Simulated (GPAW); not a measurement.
# Core-hole calculation of the Li K edge in LiAl3 (Pm-3m)

What does one-electron theory with a core hole give for the Li K edge of LiAl3 (Pm-3m)?

Main program and level: GPAW 26.7.0; X-ray absorption from dipole matrix elements to empty bands, plane-wave PAW LDA.

## 1. Set-up

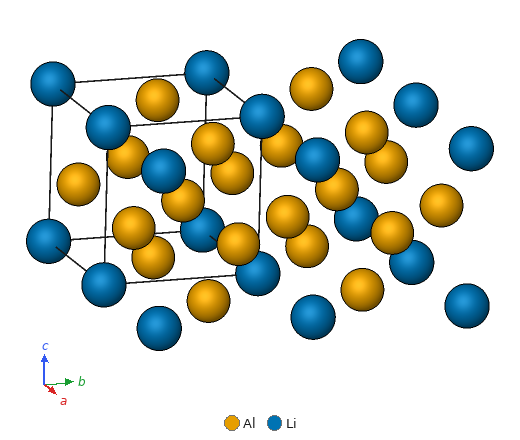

The starting structure, seen slightly off an axis (aluminium orange, lithium blue). 2×2×1 cells are drawn. Some periodic images of atoms are drawn too.

As a file:

```
Al Li
1.0
     3.99584    0.00000    0.00000
     0.00000    3.99584    0.00000
     0.00000    0.00000    3.99584
Al Li
3 1
Direct
  0.00000 0.50000 0.50000
  0.50000 0.00000 0.50000
  0.50000 0.50000 0.00000
  0.00000 0.00000 0.00000
```

## 2. The field without a hole

The ground state comes first: it tells whether the system has a gap, which decides how the excited electron is treated.

The input, scf.py:

```python
import numpy as np
from ase import Atoms
from ase.parallel import parprint, paropen
from gpaw import GPAW, PW, FermiDirac, Mixer, MixerDif, setup_paths
from gpaw.test import gen
setup_paths.insert(0, '.')
gen('Li', name='nch1s', xcname='LDA', corehole=(1, 0, 0), write_xml=True)
from gpaw.mpi import world
world.barrier()

atoms = Atoms('Al3Li',
    cell=[[3.995837, 0, 0],
     [0, 3.995837, 0],
     [0, 0, 3.995837]],
    scaled_positions=[[0, 0.5, 0.5],
     [0.5, 0, 0.5],
     [0.5, 0.5, 0],
     [0, 0, 0]],
    pbc=True)
atoms.calc = calc = GPAW(legacy_gpaw=True, mode=PW(500), xc='LDA', setups={3: 'nch1s'},
    kpts={'size': (6, 6, 6), 'gamma': True}, occupations=FermiDirac(0.05),
    charge=0, mixer=Mixer(0.1, 5, 50), maxiter=150,
    convergence={'density': 0.0001}, txt='scf.txt')
energy = atoms.get_potential_energy() + calc.get_reference_energy()
ef = calc.get_fermi_level()
out = dict(energy=energy, fermi=ef, forces=atoms.get_forces().tolist())
parprint(f'all-electron energy {energy:.4f} eV, Fermi level {ef:.4f} eV')
ev = np.array([[calc.get_eigenvalues(k, s) for k in range(len(calc.get_ibz_k_points()))] for s in range(calc.get_number_of_spins())])
out['homo'], out['lumo'], out['counts'] = ev[ev < ef].max(), ev[ev > ef].min(), sorted(set((ev < ef).sum((0, 2)).tolist()))
out['filled'] = (ev[:, 0] < ef).sum(1).tolist()
import json
with paropen('out.json', 'w') as f:
    json.dump(out, f)
```

The run is started by

```bash
$ OMP_NUM_THREADS=1 mpirun -n 4 gpaw python scf.py
```

Numbers of over 12 decimals in the logs are rounded to 6 here.

The log of the run:

```text
Input parameters:
  convergence: {density: 0.0001}
  kpts: {gamma: True,
         size: (6, 6, 6)}
  maxiter: 150
  mixer: {backend: pulay,
          beta: 0.1,
          method: separate,
          nmaxold: 5,
          weight: 50}
  mode: {ecut: 500.0,
         name: pw}
  occupations: {fixmagmom: False,
                name: fermi-dirac,
                width: 0.05}
  setups: {3: nch1s}

Initialize ...

[... PAW data sets ...]

Reference energy: -19934.872727  # eV

Spin-paired calculation

[... convergence settings ...]
Symmetries present (total): 48
  [... symmetry matrices ...]

216 k-points: 6 x 6 x 6 Monkhorst-Pack grid + [1/12,1/12,1/12]
20 k-points in the irreducible part of the Brillouin zone
       k-points in crystal coordinates                weights
   0:     0.00000000    0.00000000    0.00000000          1/216
   1:     0.16666667    0.00000000    0.00000000          6/216
   2:     0.16666667    0.16666667    0.00000000         12/216
   3:     0.16666667    0.16666667    0.16666667          8/216
   4:     0.33333333    0.00000000    0.00000000          6/216
   5:     0.33333333    0.16666667    0.00000000         24/216
   6:     0.33333333    0.16666667    0.16666667         24/216
   7:     0.33333333    0.33333333    0.00000000         12/216
   8:     0.33333333    0.33333333    0.16666667         24/216
   9:     0.33333333    0.33333333    0.33333333          8/216
          ...
  19:     0.50000000    0.50000000    0.50000000          1/216

Wave functions: Plane wave expansion
  Cutoff energy: 500.000 eV
  Number of coefficients (min, max): 1612, 1647
  Pulay-stress correction: 0.000000 eV/Ang^3 (de/decut=0.000000)
  Using FFTW library
  Wavefunction extrapolation:
    Improved wavefunction reuse through dual PAW basis

Occupation numbers: Fermi-Dirac:
  width: 0.0500  # eV

Eigensolver
   Davidson(niter=2)

Densities:
  Coarse grid: 21*21*21 grid
  Fine grid: 42*42*42 grid
  Total Charge: 0.000000

Density mixing:
  Method: separate
  Backend: pulay
  Linear mixing parameter: 0.1
  old densities: 5
  Width of damping distribution: 1.1
  Damping of long wavelength oscillations: 50

[... Hamiltonian set-up ...]
Number of atoms: 4
Number of atomic orbitals: 16
Number of bands in calculation: 10
Number of valence electrons: 10
Bands to converge: occupied

... initialized

Initializing position-dependent things.

Density initialized from atomic densities
Creating initial wave functions:
  10 bands from LCAO basis set

Positions:
   0 Al     0.000000    1.997918    1.997918    ( 0.0000,  0.0000,  0.0000)
   1 Al     1.997918    0.000000    1.997918    ( 0.0000,  0.0000,  0.0000)
   2 Al     1.997918    1.997918    0.000000    ( 0.0000,  0.0000,  0.0000)
   3 Li     0.000000    0.000000    0.000000    ( 0.0000,  0.0000,  0.0000)

Unit cell:
           periodic     x           y           z      points  spacing
  1. axis:    yes    3.995837    0.000000    0.000000    21     0.1903
  2. axis:    yes    0.000000    3.995837    0.000000    21     0.1903
  3. axis:    yes    0.000000    0.000000    3.995837    21     0.1903

  Lengths:   3.995837   3.995837   3.995837
  Angles:   90.000000  90.000000  90.000000

Effective grid spacing dv^(1/3) = 0.1903

iter:   1   -14.947818
iter:   2   -14.942068   -1.87  -0.94
iter:   3   -14.921837   -2.19  -0.98
iter:   4   -14.908651   -3.57  -1.62
iter:   5   -14.907510   -3.74  -1.69
iter:   6   -14.907948c  -4.52  -2.27
iter:   7   -14.907597c  -4.92  -2.33
iter:   8   -14.907594c  -5.67  -2.93
iter:   9   -14.907589c  -7.02  -3.68
iter:  10   -14.907594c  -7.03  -3.50
iter:  11   -14.907594c  -8.67c -5.37c

Converged after 11 iterations.

Dipole moment: (-0.000000, -0.000000, -0.000000) |e|*Ang

Energy contributions relative to reference atoms: (reference = -19934.872727)

Kinetic:        +17.657051
Potential:      -11.423895
External:        +0.000000
XC:             -21.120549
Entropy (-ST):   -0.029289
Local:           -0.005556
SIC:             +0.000000
--------------------------
Free energy:    -14.922238
Extrapolated:   -14.907594

Showing only first 2 kpts
 Kpt  Band  Eigenvalues  Occupancy
  0     3      3.64542    2.00000
  0     4      4.89091    2.00000
  0     5      4.89091    2.00000
  0     6      6.97834    0.00000

  1     3      3.87787    2.00000
  1     4      5.14199    1.99970
  1     5      6.18221    0.00001
  1     6      8.12824    0.00000

Fermi level: 5.58285

No gap
No difference between direct/indirect transitions

Forces in eV/Ang:
  0 Al   -0.00000    0.00000    0.00000
  1 Al   -0.00000   -0.00000   -0.00000
  2 Al   -0.00000   -0.00000   -0.00000
  3 Li    0.00000    0.00000    0.00000
Scalar-relativistic atomic LDA calculation for Li (Lithium, Z=3)
Core hole in 1s state (1s occupation: 2.0)
300 radial gridpoints.
|------------------------------------------------|
|------------------------------------------------|
[... the atom generator's iteration count ...]

Energy contributions:
-------------------------
Kinetic:       +7.239206
XC:            -1.652020
Potential:    -12.922674
-------------------------
Total:         -7.335488

state      eigenvalue         ekin         rmax
-----------------------------------------------
1s^2.0 :    -1.878344     3.502985        0.365
2s^1.0 :    -0.105610     0.233235        3.124
2p^0.0 :    -0.041382     0.137004        3.898
-----------------------------------------------
(units: Bohr and Hartree)

Generating PAW setup
Kinetic energy of the core from tauc = 7.006868
Cutoffs:
rc(s)=2.000
rc(p)=2.000
rc(d)=2.000
rc(vbar)=1.800
rc(comp)=2.000
rc(nct)=2.000

Kinetic energy of the core states: 7.005971
Charge: 0.0
Core electrons: 2.0
Valence electrons: 1.0
Pseudo-core charge: 0.168869
Shape function alpha=2.500
Pseudo-electron charge 1.164086
state    eigenvalue         norm
--------------------------------
2s(1) :    -0.105610     0.995217
*s    :     0.894390
2p(0) :    -0.041382     0.995581
*p    :     0.958618
*d    :     0.000000
--------------------------------

Diagonalizing with gridspacing h=0.050

state   all-electron     PAW
-------------------------------
2s:      -0.105610    -0.105589
2p:      -0.041382    -0.041286
*d:                    0.026692
*f:                    0.061621
-------------------------------
all-electron energy -19949.7803 eV, Fermi level 5.5829 eV
```

Elapsed: 3.3 s, on 4 MPI ranks of Arm Neoverse V2, shared host; peak memory 0.17 GiB.

The mesh shows no gap, so the system is treated as a metal and the core electron is put at the Fermi level (neutral cell).

## 3. Spectrum without a core hole, Li atom 4

This cheap baseline ignores the attraction of the hole: it shows the absorber's empty states as they are in the ground state. The data set with a hole of occupation 0 only carries the core orbital.

The absorber has 12 Al at 2.83 Å (cuboctahedral, site symmetry m-3m).

The input, xas.py:

```python
import numpy as np
from ase import Atoms
from ase.parallel import parprint, paropen
from gpaw import GPAW, PW, FermiDirac, Mixer, MixerDif, setup_paths
from gpaw.test import gen
setup_paths.insert(0, '.')
gen('Li', name='nch1s', xcname='LDA', corehole=(1, 0, 0), write_xml=True)
from gpaw.mpi import world
world.barrier()

atoms = Atoms('Al3Li',
    cell=[[3.995837, 0, 0],
     [0, 3.995837, 0],
     [0, 0, 3.995837]],
    scaled_positions=[[0, 0.5, 0.5],
     [0.5, 0, 0.5],
     [0.5, 0.5, 0],
     [0, 0, 0]],
    pbc=True)
atoms.calc = calc = GPAW(legacy_gpaw=True, mode=PW(500), xc='LDA', setups={3: 'nch1s'},
    kpts={'size': (9, 9, 9), 'gamma': True}, occupations=FermiDirac(0.1),
    charge=0, mixer=Mixer(0.1, 5, 50), maxiter=150,
    convergence={'density': 0.0001}, txt='scf.txt')
energy = atoms.get_potential_energy() + calc.get_reference_energy()
ef = calc.get_fermi_level()
out = dict(energy=energy, fermi=ef, forces=atoms.get_forces().tolist())
parprint(f'all-electron energy {energy:.4f} eV, Fermi level {ef:.4f} eV')
ev = np.array([[calc.get_eigenvalues(k, s) for k in range(len(calc.get_ibz_k_points()))] for s in range(calc.get_number_of_spins())])
out['homo'], out['lumo'], out['counts'] = ev[ev < ef].max(), ev[ev > ef].min(), sorted(set((ev < ef).sum((0, 2)).tolist()))
out['filled'] = (ev[:, 0] < ef).sum(1).tolist()

from ase.units import Ha
from gpaw.xas import dipole_matrix_elements
nb = int(calc.get_number_of_electrons() / 2) + 41
top, nb = nb, nb + 8 + nb // 12
nscf = calc.fixed_density(kpts={'size': (8, 8, 8), 'gamma': True}, nbands=nb,
    convergence={'bands': top, 'eigenstates': 1e-5}, maxiter=60, txt='nscf.txt')
cell = atoms.cell.array
ops = [cell.T @ U.T @ np.linalg.inv(cell.T) for U in nscf.wfs.kd.symmetry.op_scc]
E = np.arange(-25, 34, 0.1)
fwhm = np.interp(E, [4, 25], [0.9, 3.5])
Y, X, zero, highest = 0, 0, 1e9, 1e9
for spin in range(nscf.get_number_of_spins()):
    wfs = nscf.wfs
    A = dipole_matrix_elements(wfs.setups[3])
    eps = np.zeros((wfs.kd.nibzkpts, nb))
    d = np.zeros((3, A.shape[1], wfs.kd.nibzkpts, nb), complex)
    for kpt in wfs.kpt_u:
        if kpt.s == spin and 3 in kpt.P_ani:
            eps[kpt.k] = kpt.eps_n * Ha
            d[:, :, kpt.k] = (kpt.weight * wfs.nspins / 2) ** 0.5 * np.inner(A, kpt.P_ani[3])
    world.sum(eps)
    world.sum(d)
    T = np.einsum('amkn,bmkn->abkn', d, d.conj()).real
    T = sum(np.einsum('ai,ijkn,bj->abkn', R, T, R) for R in ops) / len(ops)
    empty = eps > ef
    zero, highest = min(zero, eps[empty].min()), min(highest, eps[:, top - 1].min())
    lines = [(eps, T, empty)] if spin == 0 else lines + [(eps, T, empty)]
for eps, T, empty in lines:
    f = np.einsum('aakn->akn', T).reshape(3, -1)
    x = eps.ravel() - zero
    w = np.interp(x, E, fwhm) / 2.35482
    g = np.exp(-0.5 * ((E[:, None] - x) / w) ** 2) / (w * (2 * np.pi) ** 0.5)
    Y = Y + (f * empty.ravel()) @ g.T
    X = X + (f * ~empty.ravel()) @ g.T
out.update(E=E.round(2).tolist(), xas=Y.tolist(), xes=X.tolist(), zero=zero, valid=highest - zero, nk=len(eps), nb=nb)
for i in range(0, len(E), 10):
    parprint(f'{E[i]:7.2f}', *(f'{v:10.3e}' for v in Y[:, i]))
import json
with paropen('out.json', 'w') as f:
    json.dump(out, f)
```

The run is started by

```bash
$ OMP_NUM_THREADS=1 mpirun -n 4 gpaw python xas.py
```

The log of the run:

```text
Input parameters:
  convergence: {density: 0.0001}
  kpts: {gamma: True,
         size: (9, 9, 9)}
  maxiter: 150
  mixer: {backend: pulay,
          beta: 0.1,
          method: separate,
          nmaxold: 5,
          weight: 50}
  mode: {ecut: 500.0,
         name: pw}
  occupations: {fixmagmom: False,
                name: fermi-dirac,
                width: 0.1}
  setups: {3: nch1s}

Initialize ...

[...]
*p    :     0.958618
*d    :     0.000000
--------------------------------

Diagonalizing with gridspacing h=0.050

state   all-electron     PAW
-------------------------------
2s:      -0.105610    -0.105589
2p:      -0.041382    -0.041286
*d:                    0.026692
*f:                    0.061621
-------------------------------
all-electron energy -19949.8930 eV, Fermi level 5.5471 eV
[...]
32.00  1.531e-03  1.531e-03  1.531e-03
  33.00  2.029e-03  2.029e-03  2.029e-03
[key lines of the parts left out:]
Converged after 11 iterations.
Dipole moment: (-0.000000, -0.000000, -0.000000) |e|*Ang
Free energy:    -15.040306
Fermi level: 5.54708
```

It took 12 s on 4 MPI ranks; peak memory 0.21 GiB.

The Li K spectrum, Li atom 4, no core hole (energy from the lowest empty level; intensity scaled to a mean of 1 over the first 20 eV):

```tsv
E (eV)	intensity
-2.0	0.00
-0.5	0.05
1.0	0.35
2.5	0.51
4.0	0.67
5.5	0.65
7.0	0.99
8.5	1.02
10.0	1.29
11.5	0.96
13.0	1.16
14.5	1.24
16.0	1.45
17.5	1.53
19.0	1.31
20.5	0.90
22.0	0.56
23.5	0.43
25.0	0.39
26.5	0.34
28.0	0.29
29.5	0.25
```

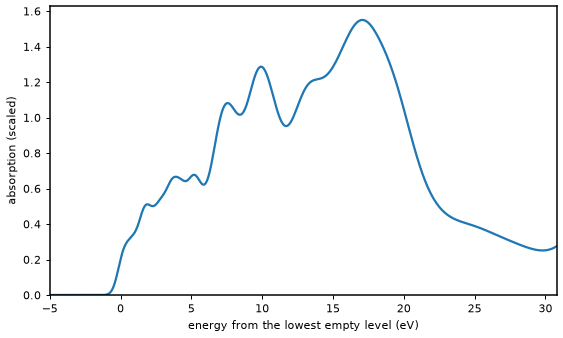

The Li K edge, Li atom 4, no core hole: main maxima at 7.6, 9.9 and 17.1 eV.

Main maxima below 24 eV (height): 5.2 eV (0.68), 7.6 eV (1.08), 9.9 eV (1.29) and 17.1 eV (1.55). A K edge sees empty p states on the absorber.

The same matrix elements for filled bands give the Li K emission of Li atom 4 (ground-state approximation; energy from the lowest empty level, largest value 1):

```tsv
E (eV)	emission
-24.0	0.00
-22.5	0.00
-21.0	0.00
-19.5	0.00
-18.0	0.00
-16.5	0.00
-15.0	0.00
-13.5	0.00
-12.0	0.00
-10.5	0.00
-9.0	0.10
-7.5	0.19
-6.0	0.45
-4.5	0.50
-3.0	0.86
-1.5	0.88
0.0	0.20
1.5	0.00
3.0	0.00
```

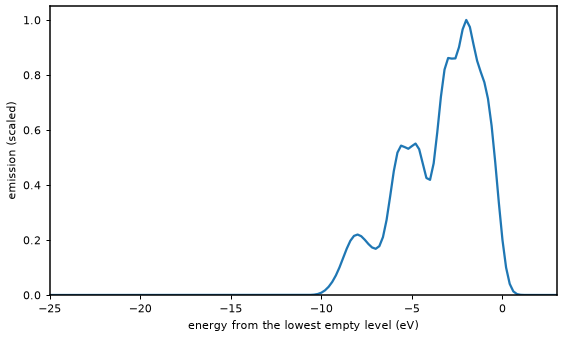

X-ray emission from the filled bands.

Emission maxima: -4.8 eV (0.55) and -2.0 eV (1.00).

## 4. Reference energy of the supercell

The photon energy needs a difference of total energies, so the cell and mesh of the coming hole run are first run without a hole.

Edit scf.py of step 2 so:

```diff
@@ -10,13 +10,25 @@
 
-atoms = Atoms('Al3Li',
-    cell=[[3.995837, 0, 0],
-     [0, 3.995837, 0],
-     [0, 0, 3.995837]],
-    scaled_positions=[[0, 0.5, 0.5],
+atoms = Atoms('Al12Li4',
+    cell=[[3.995837, 3.995837, 3.995837],
+     [-3.995837, 3.995837, -3.995837],
+     [-3.995837, -3.995837, 3.995837]],
+    scaled_positions=[[0.5, 0.25, 0.25],
+     [0.5, 0.75, 0.75],
+     [0, 0.25, 0.75],
+     [0, 0.75, 0.25],
+     [0.25, 0.75, 0],
+     [0.25, 0.25, 0.5],
+     [0.75, 0.75, 0.5],
+     [0.75, 0.25, 0],
+     [0.25, 0, 0.75],
+     [0.25, 0.5, 0.25],
+     [0.75, 0, 0.25],
+     [0.75, 0.5, 0.75],
+     [0, 0, 0],
+     [0, 0.5, 0.5],
      [0.5, 0, 0.5],
-     [0.5, 0.5, 0],
-     [0, 0, 0]],
+     [0.5, 0.5, 0]],
     pbc=True)
-atoms.calc = calc = GPAW(legacy_gpaw=True, mode=PW(500), xc='LDA', setups={3: 'nch1s'},
-    kpts={'size': (6, 6, 6), 'gamma': True}, occupations=FermiDirac(0.05),
+atoms.calc = calc = GPAW(legacy_gpaw=True, mode=PW(500), xc='LDA', setups={12: 'nch1s'},
+    kpts={'size': (5, 5, 5), 'gamma': True}, occupations=FermiDirac(0.1),
     charge=0, mixer=Mixer(0.1, 5, 50), maxiter=150,
```

The run is started by

```bash
$ OMP_NUM_THREADS=1 mpirun -n 4 gpaw python scf.py
```

The log of the run:

```text
Input parameters:
  convergence: {density: 0.0001}
  kpts: {gamma: True,
         size: (5, 5, 5)}
  maxiter: 150
  mixer: {backend: pulay,
          beta: 0.1,
          method: separate,
          nmaxold: 5,
          weight: 50}
  mode: {ecut: 500.0,
         name: pw}
  occupations: {fixmagmom: False,
                name: fermi-dirac,
                width: 0.1}
  setups: {12: nch1s}

Initialize ...

[...]
--------------------------------
2s(1) :    -0.105610     0.995217
*s    :     0.894390
2p(0) :    -0.041382     0.995581
*p    :     0.958618
*d    :     0.000000
--------------------------------

Diagonalizing with gridspacing h=0.050

state   all-electron     PAW
-------------------------------
2s:      -0.105610    -0.105589
2p:      -0.041382    -0.041286
*d:                    0.026692
*f:                    0.061621
-------------------------------
all-electron energy -79799.3964 eV, Fermi level 5.6397 eV
[key lines of the parts left out:]
Converged after 13 iterations.
Dipole moment: (-0.000000, 0.000000, -0.000000) |e|*Ang
Free energy:    -60.010364
Fermi level: 5.63971
```

Run time: 12 s. Hardware: 4 MPI ranks; peak memory 0.25 GiB.

Reference energy: -79799.396 eV with the cores included.

(Part 1 of 2 ends here.)

[Banner, clock and machine lines of the logs are left out without a mark of their own.]

[Logs are printed without paths, hosts, clocks, repeated set-up lines and the standing remarks that a program may print on its own settings, such as how far it seeks lower states.]

[Hosts, paths, dates, database ids (printed as entryN), source tags and the programs' standing remarks are cut or masked in the printed files.]

[Lists of maxima count a maximum above −3 eV only where it reaches 4 % of the highest in the window and stands out from its surroundings by 2 % of it (1.5 % where it reaches 55 %); shoulders and weaker maxima are passed over, and of the rest the first, up to two pre-edge ones and the few strongest are named.]
